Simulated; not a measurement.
# CoSi2 (Fm-3m): electron–phonon coupling and resistivity

Question: is the lattice of CoSi2 (Fm-3m) stable, and if so, what are its coupling constant and resistivity?

Method: DFT PBE, scalar-relativistic, plane waves, PAW; PAW set soft_1.

**1. The starting structure**

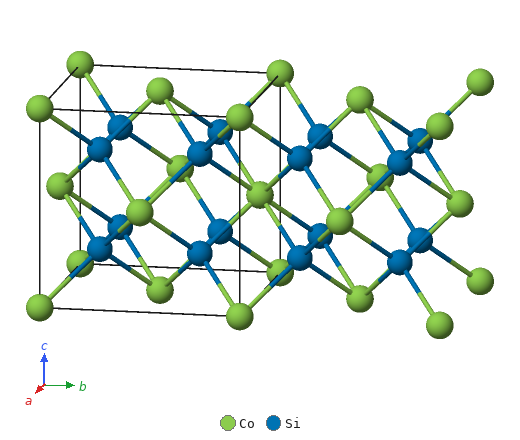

The starting structure, seen slightly off an axis (cobalt green, silicon blue). 1×2×1 cells are drawn. This picture shows the conventional cell, with its axes. Some periodic images of atoms are drawn too.

**2. Quick single point**

A single point on a coarse mesh shows the starting pressure, whether the crystal is a metal and what a step costs.

The input, input.yaml:

```yaml
crystal:
  lattice:
    - [0.0, 2.678, 2.678]
    - [2.678, 0.0, 2.678]
    - [2.678, 2.678, 0.0]
  atoms:
    - { symbol: Co, position: [0.0, 0.0, 0.0] }
    - { symbol: Si, position: [0.25, 0.25, 0.25] }
    - { symbol: Si, position: [0.75, 0.75, 0.75] }
kpoints:
  mp_grid: { grid: [6, 6, 6] }
hamiltonian:
  xc: pbe
  pseudopotentials: { kind: paw, paw: { folder: soft_1 } }
scf:
  occupations: { method: gaussian, width: 0.1 }
output:
  forces: true
  stress: true
  eigenvalues: true
```

Launch:

```sh
$ dft run input.yaml --threads 16 --pin off --max-ram 92160MiB --backend cuda --events-out ev --progress --plain --runs-dir out --max-vram 78GiB
```

Numbers of over 12 decimals in the logs are rounded to 6 here.

The log of the run:

```text
[the first part of the log is left out]
E sigma→0 (E₀):  -6399.168421 eV
Entropy (-TS):   -0.008641 eV (-2.880 meV/atom)
Fermi energy:    13.005180 eV
--- Per-component energies (eV) ---
  E_band       = -284.321425
  E_kinetic    = 384.026296
  E_local      = -3910.245939  (includes V_loc(G=0)·N_el)
  E_nonlocal   = 478.937438
  E_hartree    = 1773.003888
  E_xc         = -209.269428
  E_vxc        = -219.993744  (∫ρ·V_xc dr)
  E_paw        = -2597.129956  (= ΣΔE_a)
  E_vpaw       = -563.050396  (= ΣTr[D̂ρ^β])
  E_aug_tail   = 0.000037  (compensation charges beyond the density's cutoff)
  E_ewald      = -2318.486437
  E_smearing   = -0.008641  (= −TS)
  E_closure    = 0.000000  (closes the sum)
  Σ components = -6399.172741   (vs F -6399.172741, Δ=0.00e0)
--- Forces (eV/Å), atoms counted from 1 ---
  atom   1  Co    -0.00000000     0.00000000     0.00000000
  atom   2  Si     0.00000000     0.00000000     0.00000000
  atom   3  Si     0.00000000    -0.00000000     0.00000000
  max |Σ_I F_I| component: 3.70e-17 eV/Å
--- Stress (GPa, compression-positive) ---
        0.489076       0.000000       0.000000
        0.000000       0.489076      -0.000000
        0.000000      -0.000000       0.489076
  P = ⅓ Tr σ = 0.4891 GPa (4.891 kbar)
--- Band table (eV; the first three rows and the last of 16) ---
  k-point 0: bands = ["-81.8682", "-45.1878", "-45.1878", "-45.1878", "-0.2641", "8.7899", "8.7899", "8.7899", "10.9740", "10.9740", "13.6264", "16.3084", "16.3084", "16.3084", "16.3086", "16.3086", "16.3086"]
  k-point 1: bands = ["-81.8682", "-45.1885", "-45.1879", "-45.1879", "0.1560", "7.8255", "8.9318", "8.9318", "10.8711", "10.8711", "13.0531", "14.6601", "14.8229", "14.8229", "17.2102", "17.2102", "17.9001"]
  k-point 2: bands = ["-81.8681", "-45.1898", "-45.1882", "-45.1882", "1.3812", "5.6969", "9.1961", "9.1961", "10.8978", "10.8978", "11.2718", "13.3285", "13.3285", "15.4686", "16.5071", "16.5071", "17.2372"]
  k-point 15: bands = ["-81.8681", "-45.1900", "-45.1892", "-45.1889", "4.2411", "5.4100", "6.1933", "7.6955", "10.1360", "10.8100", "10.9302", "11.4136", "12.0461", "15.3339", "17.2825", "18.1296", "21.3401"]
```

The job ended after 0.87 s (1 × NVIDIA GB200 with 16 threads of Arm Neoverse V2, shared host; peak memory 1 GiB).

This run has no spin polarisation, although Co can carry a moment.

Numbers from this step:

* pressure: 0.4891 GPa
* volume per atom: 12.80 Å³/atom
* metallic on mesh: yes
* gap on the k-mesh: 0 eV

The start is at 0.49 GPa on this mesh and has no gap.

**3. Relaxation**

Lattice constant and positions set the bands and the force constants, so the cell is relaxed first.

input.yaml, as its differences from that of step 2:

```diff
@@ -10,3 +10,3 @@
 kpoints:
-  mp_grid: { grid: [6, 6, 6] }
+  mp_grid: { grid: [10, 10, 10] }
 hamiltonian:
@@ -20 +20,6 @@
   eigenvalues: true
+relax:
+  adjacent_minimum: "off"
+  f_tol: 0.005
+  max_steps: 80
+  cell: { stress_tol: 0.05 }
```

The log of the run:

```text
[...]
Crystal: 3 atoms, lattice volume = 38.412 Å³
Basis set: ecut = 420 eV, 749 PW (Γ), exchange–correlation on 54×54×54 points (8 copies of the dense FFT grid, shifted against one another)
Bands: 17, of which v1, the nominal top of the filled ones, is band 13 counted from 1 (12 counted from 0)
Symmetry: 48 space group operations
[...]
k-points: 47 of 1000
[...]
SCF iter   1: F=—  HF=-6400.481996 eV  |F-HF|=—  |Δ(HF+E_count)|=         —  Δρ=1.50e-1  dr2=9.25e0  ethr=3.10e-3  ⟨swp⟩=5.4  Hψ=4099  notcnv=0
[...]
SCF iter   3: F=—  HF=-6399.195967 eV  |F-HF|=—  |Δ(HF+E_count)|=   4.55e-1  Δρ=2.21e-2  dr2=1.05e-1  ethr=3.10e-3  ⟨swp⟩=2.3  Hψ=1785  notcnv=0
[...]
SCF iter   9: F=-6399.180978 eV  HF=-6399.180978 eV  |F-HF|=1.07e-9  |Δ(HF+E_count)|=   2.69e-9  Δρ=2.14e-6  dr2=1.64e-9  ethr=1.21e-10  ⟨swp⟩=2.1  Hψ=2184  notcnv=0
SCF 1 converged in 9 iterations: F = -6399.180978 eV  dr2 = 1.64e-9
[...]
relax step   1: F+E_penalty+E_count = -6399.18097761 eV  Δ(F+E_penalty+E_count) = +0.000e0 eV  max|allowed force component| = 2.467e-17 eV/Å  Δτ_max = 0.0000 Å  P = +0.428 GPa  Ω = 38.412 Å³  (9 SCF iters, dr2 threshold 1.00e-7 eV, accepted)
[...]
Crystal: 3 atoms, lattice volume = 38.464 Å³
[...]
iter 1 solved again at ethr=3.66e-8 eV; its pass at ethr=3.10e-3 eV (dr2=9.16e-6 eV) is discarded
[...]
SCF iter   6: F=-6399.181060 eV  HF=-6399.181060 eV  |F-HF|=3.26e-10  |Δ(HF+E_count)|=   2.21e-9  Δρ=1.07e-6  dr2=5.00e-10  ethr=1.58e-11  ⟨swp⟩=1.4  Hψ=2097  notcnv=0
SCF 2 converged in 6 iterations: F = -6399.181060 eV  dr2 = 5.00e-10
relax step   2: F+E_penalty+E_count = -6399.18106041 eV  Δ(F+E_penalty+E_count) = -8.280e-5 eV  max|allowed force component| = 8.635e-17 eV/Å  Δτ_max = 0.0000 Å  P = +0.180 GPa  Ω = 38.464 Å³  energy of the carried Pulay correction = -1.742e-5 eV  (6 SCF iters, dr2 threshold 3.00e-7 eV, accepted)
[...]
Crystal: 3 atoms, lattice volume = 38.503 Å³
[...]
SCF iter   6: F=-6399.181069 eV  HF=-6399.181069 eV  |F-HF|=1.84e-10  |Δ(HF+E_count)|=   1.45e-9  Δρ=8.16e-7  dr2=2.89e-10  ethr=9.26e-12  ⟨swp⟩=1.7  Hψ=2181  notcnv=0
SCF 3 converged in 6 iterations: F = -6399.181069 eV  dr2 = 2.89e-10
relax step   3: F+E_penalty+E_count = -6399.18106941 eV  Δ(F+E_penalty+E_count) = -8.997e-6 eV  max|allowed force component| = 9.560e-17 eV/Å  Δτ_max = 0.0000 Å  P = +0.001 GPa  Ω = 38.503 Å³  energy of the carried Pulay correction = -3.004e-5 eV  (6 SCF iters, dr2 threshold 8.09e-8 eV, accepted)
[...]
SCF iter   1: F=—  HF=-6399.181074 eV  |F-HF|=—  |Δ(HF+E_count)|=         —  Δρ=3.55e-6  dr2=1.49e-9  ethr=6.35e-7  ⟨swp⟩=3.1  Hψ=6190  notcnv=0
eigensolver tolerance schedule: the retry pair's looser diagonalisation over-reported the residual by 106844.45 of it (diagonalisation noise at an unbounded share of the residual, at the tolerance the schedule requests for it); recorded, not acted on — ethr = c·dr2/N_el stays at c = 1.0e-1
[...]
SCF iter   2: F=—  HF=-6399.181102 eV  |F-HF|=—  |Δ(HF+E_count)|=   2.81e-5  Δρ=2.49e-6  dr2=1.01e-9  ethr=5.95e-12  ⟨swp⟩=3.3  Hψ=1798  notcnv=0
[...]
SCF iter   8: F=-6399.181102 eV  HF=-6399.181102 eV  |F-HF|=1.82e-12  |Δ(HF+E_count)|=    0.00e0  Δρ=1.71e-9  dr2=9.82e-16  ethr=1.00e-12  ⟨swp⟩=3.0  Hψ=2360  notcnv=0
SCF 4 converged in 8 iterations: F = -6399.181102 eV  dr2 = 9.82e-16
relax step   4: F+E_penalty+E_count = -6399.18110206 eV  Δ(F+E_penalty+E_count) = -3.265e-5 eV  max|allowed force component| = 8.327e-17 eV/Å  Δτ_max = 0.0000 Å  P = +0.000 GPa  Ω = 38.503 Å³  stress off target by 2.99e-4 GPa  SCF on the basis re-selected at this cell (its energy is not comparable with the rows above)  (8 SCF iters)
basis re-selected at this cell: Δ(F+E_penalty+E_count) = -3.265e-5 eV, ΔP = -0.001 GPa vs the last step (what re-selecting the basis moved, of the pressure what is left beyond the Pulay correction that the steps carried, after the strain that the cell walked since its last selection, with what the two solves' SCF thresholds leave and, on support functions, any second-order correction that the steps lacked; it is no m [...]
SCF converged after 8 iterations
Free energy (F): -6399.181102 eV
[...]
Internal energy: -6399.177361 eV  (E = F + TS)
E sigma→0 (E₀):  -6399.179232 eV
Entropy (-TS):   -0.003741 eV (-1.247 meV/atom)
Fermi energy:    12.828452 eV
[...]
--- Stress (GPa, compression-positive) ---
        0.000299      -0.000000       0.000000
       -0.000000       0.000299      -0.000000
        0.000000       0.000000       0.000299
  P = ⅓ Tr σ = 0.0003 GPa (0.003 kbar)
--- Band table (eV; the first three rows and the last of 47) ---
  k-point 0: bands = [... 9 lower, 10.9354, 13.5666, 16.2552, 16.2552, 16.2552, 16.2692, 16.2692, 16.2692]
  k-point 1: bands = [... 9 lower, 10.8908, 13.6370, 14.6498, 15.3661, 15.3661, 17.1558, 17.1558, 18.0592]
  k-point 2: bands = [... 9 lower, 10.8085, 12.5725, 14.4798, 14.4798, 14.7889, 16.9908, 16.9908, 17.6677]
  k-point 46: bands = [... 9 lower, 10.7002, 10.8896, 11.3837, 12.1040, 15.6901, 17.3905, 17.8609, 20.3983]
--- Relaxed structure (3 steps of the walk, 3 accepted, 1 SCFs on fresh bases) ---
  F+E_penalty+E_count = -6399.18110206 eV   max|allowed force component| = 8.327e-17 eV/Å   (the final SCF, on the basis selected at the relaxed cell)
  cell:  # Å, volume = 38.5027 Å³
    - [0, 2.680117, 2.680117]
    - [2.680117, 0, 2.680117]
    - [2.680117, 2.680117, 0]
  atoms:
    - { symbol: Co, position: [0, 0, 0] }
    - { symbol: Si, position: [0.25, 0.25, 0.25] }
    - { symbol: Si, position: [0.750000, 0.750000, 0.750000] }
```

The job ended after 3.3 s (1 × NVIDIA GB200 with 16 threads; peak memory 1 GiB; 5.4 s of CPU time).

Little changed from the start: no atom moved by 0.005 Å and no cell edge by 0.1 %.

Numbers from this step:

| Property | Result |
| --- | --- |
| pressure | 2.99e-4 GPa |
| volume per atom | 12.83 Å³/atom |

The largest force is now zero by symmetry and the largest stress component 3.0e-4 GPa, small enough for phonons.

**4. Coupling and resistivity: q 2×2×2, k 8×8×8, scattering 12×12×12**

Phonons, couplings and the Boltzmann equation in one run.

The input, input.yaml:

```yaml
crystal:
  lattice:
    - [0.0, 2.6801166171, 2.6801166171]
    - [2.6801166171, 0.0, 2.6801166171]
    - [2.6801166171, 2.6801166171, 0.0]
  atoms:
    - { symbol: Co, position: [0.0, 0.0, 0.0] }
    - { symbol: Si, position: [0.25, 0.25, 0.25] }
    - { symbol: Si, position: [0.75, 0.75, 0.75] }
kpoints:
  mp_grid: { grid: [8, 8, 8] }
hamiltonian:
  xc: pbe
  pseudopotentials: { kind: paw, paw: { folder: soft_1 } }
scf:
  occupations: { method: methfessel_paxton, width: 0.2 }
output:
  eigenvalues: true
phonons:
  method: dfpt
  qmesh: [2, 2, 2]
  temperatures: { t_max: 1000, t_step: 50 }
  qpath:
    path:
      - [[0.0, 0.0, 0.0], [0.5, 0.0, 0.5], [0.625, 0.25, 0.625]]
      - [[0.375, 0.375, 0.75], [0.0, 0.0, 0.0], [0.5, 0.5, 0.5], [0.5, 0.25, 0.75], [0.5, 0.0, 0.5]]
    npoints: 6
  electrical_resistivity:
    mesh: [12, 12, 12]
    temperatures: [20.0, 50.0, 80.0, 100.0, 150.0, 200.0, 273.0, 300.0, 400.0, 500.0, 600.0, 800.0]
  superconductivity: { mesh: [12, 12, 12] }
```

The log of the run:

```text
[...]
Crystal: 3 atoms, lattice volume = 38.503 Å³
Basis set: ecut = 420 eV, 749 PW (Γ), exchange–correlation on 54×54×54 points (8 copies of the dense FFT grid, shifted against one another)
Bands: 17, of which v1, the nominal top of the filled ones, is band 13 counted from 1 (12 counted from 0)
Symmetry: 48 space group operations
k-points: 29 of 512
[...]
SCF iter   1: F=—  HF=-6400.488407 eV  |F-HF|=—  |Δ(HF+E_count)|=         —  Δρ=1.50e-1  dr2=9.30e0  ethr=3.10e-3  ⟨swp⟩=5.2  Hψ=2495  notcnv=0
[...]
SCF iter   2: F=—  HF=-6399.654581 eV  |F-HF|=—  |Δ(HF+E_count)|=   8.34e-1  S|Δr|=    0.00e0  Δρ=5.98e-2  dr2=2.12e0  ethr=3.10e-3  ⟨swp⟩=2.1  Hψ=980  notcnv=0
[...]
SCF iter  10: F=-6399.176481 eV  HF=-6399.176481 eV  |F-HF|=1.55e-11  |Δ(HF+E_count)|=   1.69e-9  S|Δr|=    0.00e0  Δρ=2.32e-7  dr2=9.77e-12  ethr=1.00e-12  ⟨swp⟩=5.2  Hψ=2896  notcnv=0
SCF 1 converged in 10 iterations: F = -6399.176481 eV  dr2 = 9.77e-12
[...]
phonons: the bands overlap, so this run is a metal and interpolates without the dipole-dipole term. If the crystal is really an insulator or semiconductor, its LO-TO splitting is missing
[...]
NSCF: frozen V_eff on 29 k-points, pencils in batches of 32, up to order 68
[...]
NSCF: frozen V_eff on 29 k-points
[...]
DFPT response loops at q = (0, 0, 0) (fractional): preconditioner auto → Kerker (q_TF=auto, 2.539 Å⁻¹) (partly filled bands, converged f_vac=0.000); β = 1.00, the filter's whole step (`scf.mixing.beta` (0.50) is not read by the response loops under this deck's `scf.mixing.preconditioner`; to damp them name `kerker` or `kerker_dos`, under which they read `scf.mixing.beta`, and type it under 1.00, their step now; both keys bind the ground state too); Anderson in place of MSR1; while a model of the screening serves, it and β = 1 on shorter waves in the place of filter and β
[...]
SCF iter   1: F=—  HF=-6400.488407 eV  |F-HF|=—  |Δ(HF+E_count)|=         —  Δρ=1.50e-1  dr2=9.30e0  ethr=3.10e-3  ⟨swp⟩=5.2  Hψ=2495  notcnv=0
[...]
SCF iter   4: F=—  HF=-6399.175944 eV  |F-HF|=—  |Δ(HF+E_count)|=   3.13e-2  S|Δr|=    0.00e0  Δρ=9.94e-3  dr2=2.82e-2  ethr=1.07e-3  ⟨swp⟩=2.0  Hψ=577  notcnv=0
[...]
SCF 2 converged in 10 iterations: F = -6399.176481 eV  dr2 = 9.71e-12
[...]
SCF converged after 10 iterations
[...]
mean free path at 50 K (of a tensor a third of its trace): 544 nm by what each carries, 471 by the Fermi surface alone
  Hall coefficient in a weak field at 50 K (a third of the trace): 2.281e-10 m³/C (how far it moves between the two finest meshes is not known); by each state's relaxation time: 2.034e-10 m³/C; by a constant relaxation time: 2.302e-10 m³/C
[...]
the resistivity times a path that all electrons share, by the Fermi surface of the deck's mesh alone (a third of the trace): 9.634e-16 Ω·m²
  not converged in the mesh (the resistivity at 20 K by 3.73 %; the resistivity at 50 K by 7.09 %; the resistivity at 80 K by 7.50 %; the resistivity at 100 K by 7.54 %; the resistivity at 150 K by 7.90 %; the resistivity at 200 K by 8.24 %; the resistivity at 273 K by 8.47 %; the resistivity at 300 K by 8.51 %; the resistivity at 400 K by 8.52 %; the resistivity at 500 K by 8.46 %; the resistivity at 600 K by 8.37 % [...]
  vibrations of 8 cells: unjudged by the run; compare a larger repeat
  the changes of the potential over all sites missed a rigid shift's by 0.00 % (the site terms' by 0.00 %)
  at the force constants' own smearing the fine mesh and the k-points of their solves give squared frequencies that differ by 10.8 % of the larger at the most, at (0, 0, 0)
--- Superconductivity: potentials and phonons of a 2×2×2 supercell ---
           mesh         λ    ħω_log (meV)  μ* declared at (meV)
       12×12×12    0.3998          25.795               31.375
          6×6×6    0.3959          25.963               31.408
          3×3×3    0.4591          27.140               32.189
  λ by the species' shares of the modes' patterns: Co 0.1669, Si 0.2329
  with the Fermi level up to 48.1 meV (the hardest mode) off, states and modes as they are: density of states 0.4980 to 0.5539 /eV of one spin and cell, λ 0.3839 to 0.4190
  transition temperature on the deck's mesh (K), isotropic and anisotropic, restricted to the Fermi surface (FSR) and over the full bandwidth (FBW), and the last with the density of states resolved in a narrower window:
        μ*   McMillan   Allen–Dynes      iso. FSR      iso. FBW    aniso. FSR    aniso. FBW  narrow window
      0.08      1.948         1.982         1.763         1.767         1.951         1.955          1.956
      0.10      1.254         1.274         1.096         1.099         1.253         1.256          1.256
      0.12      0.739         0.750         0.627         0.629         0.750         0.753          0.752
      0.13      0.545         0.552         0.456         0.457         0.563         0.564          0.564
      0.14      0.388         0.393         0.322         0.323         0.412         0.413          0.413
      0.16      0.173         0.175         0.143         0.144         0.202         0.203          0.203
      0.20      0.015         0.016    none_found    none_found    none_found    none_found     none_found
  none_found: no transition down to 0.1 K
  isotope coefficients −∂ln Tc/∂ln M under μ* = 0.13, the force constants as they are, of the isotropic transitions restricted to the Fermi surface and over the full bandwidth: Co 0.182 and 0.182, Si 0.037 and 0.037
  gaps at the Fermi level over the full bandwidth under μ* = 0.1, 0.314 K: 0.115 to 0.282 meV
[...]
converged in the mesh: between neighbouring meshes, the two finest first, λ moves by 0.97 % and 15.95 % and the anisotropic transition temperature over the full bandwidth at μ* = 0.13 by 2.20 % and 181.82 %; converged means that the two finest part by at most 2.00 % and 5.00 %
  vibrations of 8 cells: unjudged by the run; compare a larger repeat
[...]
```

Run time: 14 s. Hardware: 1 × NVIDIA GB200 with 16 threads; peak memory 2.6 GiB; 1.7 min of CPU time.

This step gave:

- zero-point energy: 0.1544 eV/cell
- share of imaginary modes in the plain interpolation between solved wavevectors: 0
- highest frequency, solved or plainly interpolated: 378.5 cm⁻¹
- Debye temperature (second moment): 537 K
- resistivity at 300 K: 10.79 μΩ cm
- coupling constant λ: 0.3998
- density of states at the Fermi level: 0.5239 states/eV a spin and cell
- log mean phonon energy ħω_log: 25.79 meV
- transport coupling constant λ_tr: 0.3928, 0.3928, 0.3928 (xx, yy, zz)
- Drude plasma energy: 6.19, 6.19, 6.19 eV (xx, yy, zz)
- resistivity times mean free path: 9.634, 9.634, 9.634 × 10⁻¹⁶ Ω m² (xx, yy, zz)
- second-moment phonon energy ħω₂: 31.38 meV

Some points of the scattering mesh along the symmetry lines, up to three branches each (those of largest λ), at most 39 rows; the frequencies are those of the scattering step, which can differ from the solved and plainly interpolated ones; single rows converge slowly. Mode couplings:

```csv
q1,q2,q3,branch,ħω (meV),λ_q,half width (meV)
0.3333,0,0.3333,3,30.32,0.0946,0.143
0.3333,0,0.3333,6,34.65,0.0576,0.114
0.3333,0,0.3333,7,45.68,0.0748,0.257
0.25,0.25,0.5,1,15.03,0.09,0.0335
0.25,0.25,0.5,2,19.88,0.173,0.113
0.25,0.25,0.5,9,46.7,0.0541,0.194
0.3333,0.3333,0.3333,1,12.59,0.0482,0.0126
0.3333,0.3333,0.3333,3,29.32,0.0513,0.0725
0.3333,0.3333,0.3333,9,45.27,0.0566,0.191
0.5,0.3333,0.6667,1,19.5,0.0901,0.0564
0.5,0.3333,0.6667,2,24.38,0.0712,0.0697
0.5,0.3333,0.6667,8,45.29,0.0377,0.127
0.5,0,0.5,1,22.39,0.031,0.0256
0.5,0,0.5,6,35.11,0.0397,0.0806
0.5,0,0.5,7,45.95,0.122,0.425
```

By its own test the run is not converged in the mesh. λ = 0.400 and 10.8 μΩ cm at 300 K. The run's own test puts 9 % between its two finest meshes on the component of the resistivity at 300 K that moves most, so it is not converged.

(Continued in part 2 of 2.)

[Logs are printed without paths, hosts, clocks, repeated set-up lines and the standing remarks that a program may print on its own settings, such as how far it seeks lower states.]

[Hosts, paths, dates, database ids (printed as entryN), source tags and the programs' standing remarks are cut or masked in the printed files.]
